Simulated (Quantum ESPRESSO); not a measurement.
# Ca₂Si: infrared lines

Ca₂Si (space group Fm3̄m, No. 225), a = 6.999 Å. The modes were computed with LDA in Quantum ESPRESSO, at the computed lattice constants. Each line is drawn with a width of 12 cm⁻¹, chosen for the plot; the lines are those of transverse modes, and the longitudinal ones of polar modes lie higher.

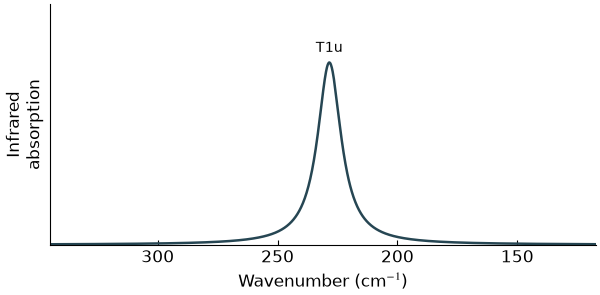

Of the 9 modes at the zone centre three are acoustic. The other 6 lie at two frequencies. Only the T1u mode at 228.4 cm⁻¹ shows in the infrared spectrum.

The structure is taken as given: this run doesn't tell whether it is the form that the compound takes at room conditions.

Measured cost of this study's runs, whether or not they are used above (LDA, Ca2Si, 3 atoms, k-mesh 8×8×8, cutoff 79 Ry), on shared hosts:

| program | run | hardware | wall time |
| --- | --- | --- | --- |
| Quantum ESPRESSO's pw.x | SCF | 4 MPI ranks of Arm Neoverse V2 | 25 s |
| Quantum ESPRESSO's ph.x | phonons by linear response | 4 MPI ranks of Arm Neoverse V2 | 9.4 min |
| Quantum ESPRESSO's dynmat.x | zone-centre modes, IR and Raman | 1 thread of Arm Neoverse V2 | 0.47 s |

Each time is that of one step. Some steps read the files of earlier runs, which need not all be listed here.

[This study's Quantum ESPRESSO runs used version 7.5.]
